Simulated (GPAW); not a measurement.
**Energy-loss spectra of BeTe at finite momentum**

What would EELS show for BeTe at finite q? The cell comes from an older database entry, whose edges can differ from later determinations, mostly by under a per cent.

Calculated with GPAW 26.7.0; DFT, RPBE, plane-wave PAW (GPAW data sets), scalar-relativistic, RPA, finite momentum transfer.

The database entry behind the starting cell differs from later determinations by our own check (an axis about 1.5 % short against later determinations), so it need not match the best structure at ambient conditions.

**1. Starting point**

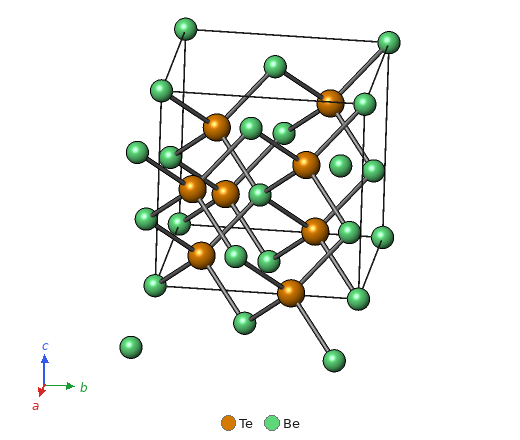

Start, viewed slightly off an axis; tellurium orange, beryllium green. 2×1×1 cells are drawn. This picture shows the conventional cell, with its axes. Bonds to atoms that aren't drawn are left out. Some periodic images of atoms are drawn too.

Coordinates:

```cif
data_structure
_symmetry_space_group_name_H-M 'P 1'
_symmetry_Int_Tables_number 1
_cell_length_a 3.9174
_cell_length_b 3.9174
_cell_length_c 3.9174
_cell_angle_alpha 60.000
_cell_angle_beta 60.000
_cell_angle_gamma 60.000
_cell_volume 42.51
loop_
_atom_site_label
_atom_site_type_symbol
_atom_site_fract_x
_atom_site_fract_y
_atom_site_fract_z
_atom_site_occupancy
Te1 Te 0.75000 0.75000 0.75000 1
Be2 Be 0.00000 0.00000 0.00000 1
```

**2. Ground state**

The self-consistent density comes first; it also tells whether there is a gap, which decides the occupations and the need for a Drude term.

This step: DFT, RPBE, plane-wave PAW (GPAW data sets), scalar-relativistic, ground state (GPAW 26.7.0).

Input file gs.py:

```python
from ase import Atoms
from ase.dft.bandgap import bandgap
from gpaw import GPAW, PW, FermiDirac

atoms = Atoms(['Te', 'Be'],
              cell=[[0.000000000000, 2.770000000000, 2.770000000000],
                    [2.770000000000, 0.000000000000, 2.770000000000],
                    [2.770000000000, 2.770000000000, 0.000000000000]],
              scaled_positions=[[0.750000000000, 0.750000000000, 0.750000000000],
                                [0.000000000000, 0.000000000000, 0.000000000000]],
              pbc=[True, True, True])
atoms.calc = GPAW(mode=PW(400), xc='RPBE', kpts={'size': (7, 7, 7), 'gamma': True},
                  occupations=FermiDirac(0.05), maxiter=150, txt='gs.txt')
print('energy (eV)', atoms.get_potential_energy())
print('Fermi level (eV)', atoms.calc.get_fermi_level())
print('valence electrons', atoms.calc.get_number_of_electrons())
print('gap (eV)', bandgap(atoms.calc, output=None)[0])
print('direct gap (eV)', bandgap(atoms.calc, direct=True, output=None)[0])
atoms.calc.write('gs.gpw')
```

Started as:

```bash
> OMP_NUM_THREADS=1 python gs.py
```

Numbers of over 12 decimals in the logs are rounded to 6 here.

Output:

```text
__  _  _
 | _ |_)|_||  |
 |__||  | ||/\| - 26.7.0

Versions:
  Python: 3.12.14
  ASE:    3.29.0
  Numpy:  2.5.5
  Scipy:  1.18.1
  Libxc:  7.0.0

Input parameters:
  mode=PW(ecut=400.0),
  kpts=MonkhorstPack(size=(7, 7, 7), gamma=True),
  maxiter=150,
  occupations=Occupations(name='fermi-dirac', width=0.05, fixmagmom=False),
  xc=XC(name='RPBE')

Diagonalizing LCAO Hamiltonian
Converting LCAO to pw mode

[...]
|          6 |         9.263 |     0.000 |
|          7 |         9.952 |     0.000 |

Gap: 1.995 eV
Transition (v -> c):
  (s=0, k=0, n=3, [0.00, 0.00, 0.00]) -> (s=0, k=16, n=4, [0.43, 0.43, 0.00])
Direct/indirect transitions are different
Direct gap: 3.606 eV
Transition at: (s=0, k=0, n=3, [0.00, 0.00, 0.00])

--- standard output ---
energy (eV) -6.940017
Fermi level (eV) 6.608706
valence electrons 8.0
gap (eV) 1.995172
direct gap (eV) 3.606394
[key lines of the parts left out:]
Converged in 9 steps
Free energy:      -6.940017
dipole moment: (-0.404984, -0.404984, -0.404984)  # |e|*Ang
```

Wall time 2.8 s (1 thread of Arm Neoverse V2, shared host); peak memory 0.12 GiB.

Read-outs, printed or worked out from the files:

| Quantity | Value |
| --- | --- |
| energy | -6.940 eV |
| Fermi energy | 6.609 eV |
| gap on the k-mesh | 1.995 eV |
| direct gap on the mesh | 3.606 eV |
| electrons | 8 |

There is a gap, 2.00 eV on this mesh (points off the mesh can give less).

**3. Bands for the response**

At the fixed density, many empty bands are solved on the mesh of the response, since the spectrum sums over them.

This step: DFT, RPBE, plane-wave PAW (GPAW data sets), scalar-relativistic, bands at fixed density (GPAW 26.7.0).

Input file nscf.py:

```python
from ase.dft.bandgap import bandgap
from gpaw import GPAW, FermiDirac

calc = GPAW('gs.gpw').fixed_density(kpts={'size': (16, 16, 16), 'gamma': True}, nbands=33, convergence={'bands': 27},
                                    occupations=FermiDirac(0.001), txt='nscf.txt')
print('gap (eV)', bandgap(calc, output=None)[0])
print('direct gap (eV)', bandgap(calc, direct=True, output=None)[0])
print('top band over the Fermi level (eV)', min(calc.get_eigenvalues(kpt=k)[26] for k in range(len(calc.get_ibz_k_points()))) - calc.get_fermi_level())
calc.write('full.gpw', mode='all')
```

Started as:

```bash
> OMP_NUM_THREADS=1 python nscf.py
```

Output:

```text
Diagonalizing LCAO Hamiltonian
Converting LCAO to pw mode
convergence criteria:
- Maximum integral of absolute [eigenst]ate change: 4e-08 eV^2 / valence electron
maximum number of iterations: 150

SCF iterations
|iter     |      energy | eigst |  dens |
|iter:   1||             | +3.48 |       |
|iter:   2||             | +1.96 |       |
|iter:   3||             | +0.02 |       |
[...]
|iter:   8||             | -5.96 |       |
|iter:   9||             | -6.96 |       |
|iter:  10||             | -7.49c|       |
SCF steps: 10
  __  _  _
 | _ |_)|_||  |
 |__||  | ||/\| - 26.7.0

Versions:
  Python: 3.12.14
  ASE:    3.29.0
  Numpy:  2.5.5
  Scipy:  1.18.1
  Libxc:  7.0.0

Input parameters:
  mode=PW(ecut=400.0),
  convergence={'bands': 27},
  gpts=array([20, 20, 20]),
  kpts=MonkhorstPack(size=(16, 16, 16), gamma=True),
  maxiter=150,
  nbands=33,
  occupations=Occupations(name='fermi-dirac', width=0.001, fixmagmom=False),
  parallel={},
  xc=XC(name='RPBE')

--- standard output ---
gap (eV) 1.939781
direct gap (eV) 3.606394
top band over the Fermi level (eV) 27.471599
```

The job ended after 51 s (1 thread; peak memory 0.21 GiB).

Numbers from this step:

* gap on the k-mesh: 1.940 eV

**4. Loss at finite momentum**

The inverse dielectric function at finite momentum is what electrons and inelastic X-rays measure.

This step: DFT, RPBE, plane-wave PAW (GPAW data sets), scalar-relativistic, RPA, finite momentum transfer (GPAW 26.7.0).

Input file eels.py:

```python
import numpy as np
from gpaw.response.df import DielectricFunction

df = DielectricFunction('full.gpw', frequencies={'type': 'nonlinear', 'domega0': 0.03, 'omega2': 8},
                        ecut=50,
                        eta=0.1,
                        nbands=27,
                        txt='df.txt')
for i, q_c in enumerate([[0.0625000000, 0.0000000000, 0.0000000000], [0.1875000000, 0.0000000000, 0.0000000000], [0.3125000000, 0.0000000000, 0.0000000000], [0.5000000000, 0.0000000000, 0.0000000000], [0.7500000000, 0.0000000000, 0.0000000000], [1.0000000000, 0.0000000000, 0.0000000000]]):
    df.get_eels_spectrum(xc='RPA', q_c=np.array(q_c), filename=f'eels_{i}.csv')
```

Started as:

```bash
> OMP_NUM_THREADS=1 python eels.py
```

Output:

```text
Using integrator: PointIntegrator
NonLinearFrequencyDescriptor(from 0.000 to 48.339 eV, 461 points)
Nonperiodic BCs:  [False False False]
Using integrator: PointIntegrator
NonLinearFrequencyDescriptor(from 0.000 to 48.339 eV, 461 points)
Nonperiodic BCs:  [False False False]

Calculating chi0 body with:
    Ground state adapter containing:
    Number of spins: 1
    Number of kpoints: 4096
    Number of irreducible kpoints: 145
    Number of completely occupied states: 4
    Number of partially occupied states: 4

    Linear response parametrization:
    q_c: [0.0625, 0.0, 0.0]
    Number of frequency points: 461
    Planewave cutoff: 50.0
    Number of bands: 27
    Number of planewaves: 27
    Broadening (eta): 0.1

Integrating chi0 body.

Symmetries of q_c:
    Direct symmetries (Uq -> q): 6
    Indirect symmetries (TUq -> q): 0
In total 6 allowed symmetries.

816 groups of equivalent kpoints. 80.078125% reduction.

Integral kind: spectral function
```

Run time: 52 s. Hardware: 1 thread; peak memory 0.2 GiB.

Numbers from this step:

- centre of weight of the strongest loss peak in the window: 18.02 eV

The loss function −Im 1/ε(q,E) has structure finer than the step of the table below, so its rows give means over 2 eV, whole bins alone (the curve runs from 0 to 27.5 eV). Peaks (eV: height): q = 0.12 Å⁻¹ 18.0: 3.96; q = 0.37 Å⁻¹ 17.9: 3.49; q = 0.61 Å⁻¹ 18.6: 2.89; q = 0.98 Å⁻¹ 21.3: 1.74.

The momentum lies along (-0.58, 0.58, 0.58); shown as far as the bands summed reach, 27 eV. Loss function −Im 1/ε(q,E) against energy loss; means over each step:

```
energy loss (eV)  q = 0.12 Å⁻¹  q = 0.37 Å⁻¹  q = 0.61 Å⁻¹  q = 0.98 Å⁻¹  q = 1.47 Å⁻¹
               2       0.00183       0.00169       0.00147       0.00111        8.6e-4
               4        0.0185        0.0161        0.0139       0.00949       0.00830
               6        0.0686        0.0531        0.0408        0.0399        0.0452
               8         0.159         0.131         0.102        0.0899         0.124
              10         0.284         0.276         0.244         0.185         0.172
              12         0.511         0.474         0.436         0.357         0.198
              14          1.04         0.832         0.597         0.335         0.235
              16          1.96          1.65          1.19         0.678         0.358
              18          3.22          3.02          2.50          1.42         0.578
              20          1.72          1.92          2.10          1.53         0.671
              22         0.902          1.04          1.30          1.54         0.847
              24         0.551         0.618         0.754          1.25         0.926
              26         0.399         0.409         0.512         0.890         0.988
```

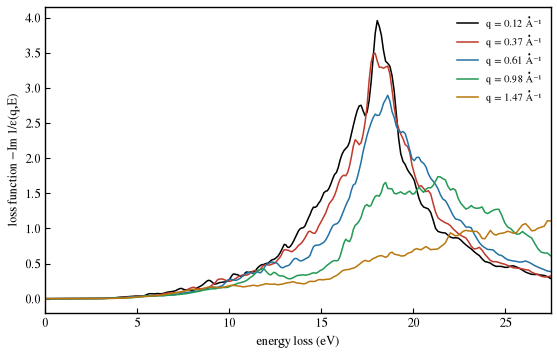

Loss function −Im 1/ε(q,E) against energy loss.

**5. Results**

```yaml
centre_of_weight_of_the_strongest_loss_peak_in_the_window: 18.0 eV
```

In words: At q = 0.12 Å⁻¹ the loss function has distinct maxima near 18.1 eV. Heights and fine structure depend on the k-mesh and the broadening typed. Spin-orbit coupling is left out although heavy atoms are present. The window ends at 27 eV, and stronger loss can lie above it. Excitons are missing, and the RPBE gap sets the onset of loss too low as a rule. Besides steps told in other documents, this task had 1 run with a known fault of program or setting; those not told in a step above aren't shown.

[Machine, clock and banner lines and Python warnings are left out of the logs.]

[Logs are printed without paths, hosts, clocks, repeated set-up lines and the standing remarks that a program may print on its own settings, such as how far it seeks lower states.]

[Hosts, paths, dates, database ids (printed as entryN), source tags and the programs' standing remarks are cut or masked in the printed files.]
